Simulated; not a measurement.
System: a (001) slab cut from Ti (P6_3/mmc), of composition Ti8HC (not the bulk's), ended by Ti planes, 20 atoms in the cell. Starting structure of the relaxation:

```cif
data_structure
_symmetry_space_group_name_H-M 'P 1'
_symmetry_Int_Tables_number 1
_cell_length_a 5.7729
_cell_length_b 5.7729
_cell_length_c 27.0227
_cell_angle_alpha 90.000
_cell_angle_beta 90.000
_cell_angle_gamma 120.000
_cell_volume 779.92
loop_
_atom_site_label
_atom_site_type_symbol
_atom_site_fract_x
_atom_site_fract_y
_atom_site_fract_z
_atom_site_occupancy
Ti1 Ti 0.33333 0.16667 0.29605 1
Ti2 Ti 0.33333 0.66667 0.29605 1
Ti3 Ti 0.83333 0.16667 0.29605 1
Ti4 Ti 0.83333 0.66667 0.29605 1
Ti5 Ti 0.16667 0.33333 0.38068 1
Ti6 Ti 0.16667 0.83333 0.38068 1
Ti7 Ti 0.66667 0.33333 0.38068 1
Ti8 Ti 0.66667 0.83333 0.38068 1
Ti9 Ti 0.33333 0.16667 0.46847 1
Ti10 Ti 0.33333 0.66667 0.46847 1
Ti11 Ti 0.83333 0.16667 0.46847 1
Ti12 Ti 0.83333 0.66667 0.46847 1
Ti13 Ti 0.16667 0.33333 0.54896 1
Ti14 Ti 0.16667 0.83333 0.54896 1
Ti15 Ti 0.66667 0.33333 0.54896 1
Ti16 Ti 0.66667 0.83333 0.54896 1
C1 C 0.76209 0.66608 0.67378 1
C2 C 0.88876 0.84388 0.64475 1
H1 H 0.65087 0.50994 0.69926 1
H2 H 0.00000 0.00000 0.61927 1
```

DFT PBE+D3(BJ), scalar-relativistic, plane waves, PAW, no spin polarisation, 4×4×1 k mesh, 420 eV cutoff, Gaussian smearing of 0.1 eV.

What does the potential across the slab give for the work function?

The work function is 3.66 eV at the right face and 4.56 eV at the left. The vacuum level is 0.90 eV higher at the left than at the right, so the slab carries a dipole along its normal; the ramp in the vacuum, at or near the edge of the plot, is the dipole correction that keeps each side flat. The outermost atoms are 9.3 Å apart, which leaves 17.8 Å of vacuum in a cell 27.0 Å high.

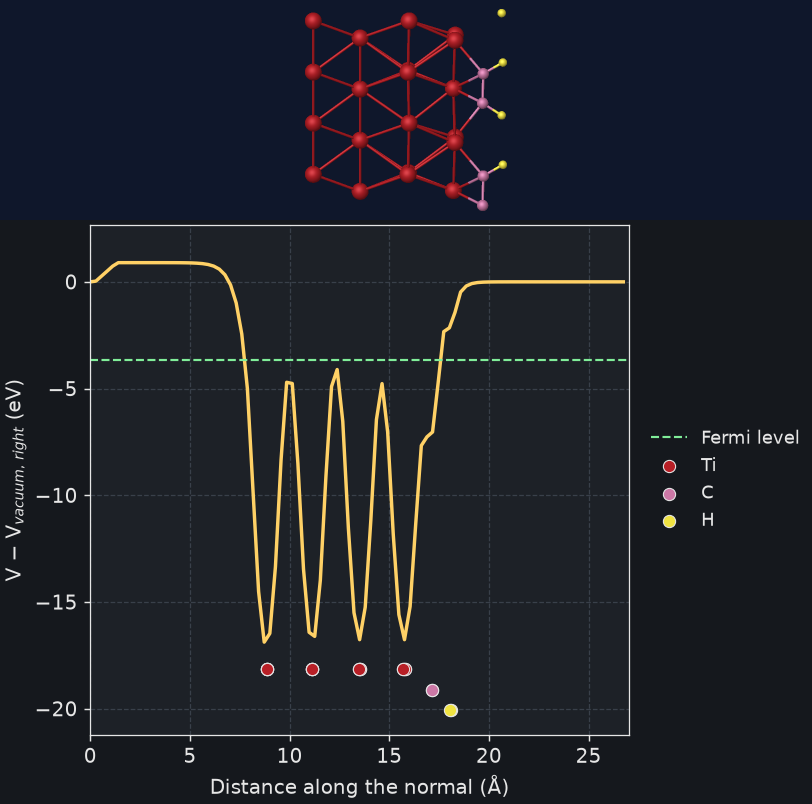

Plane-averaged electrostatic potential energy of an electron across the slab; circles at the bottom mark the heights of the atoms (positions after relaxation). The structure is drawn too.

Timing: a run of the PBE+D3(BJ) relaxation behind this (20 atoms in its input) took 14 min (wall time) on 4 threads of Arm Neoverse V1, with a peak memory of 2.3 GiB. Launch command: `dft run input.yaml --threads 4 --pin off --max-ram 10240MiB --backend cpu --events-out ev --progress --plain --runs-dir out`. The host was shared with other jobs. The program was a development build.
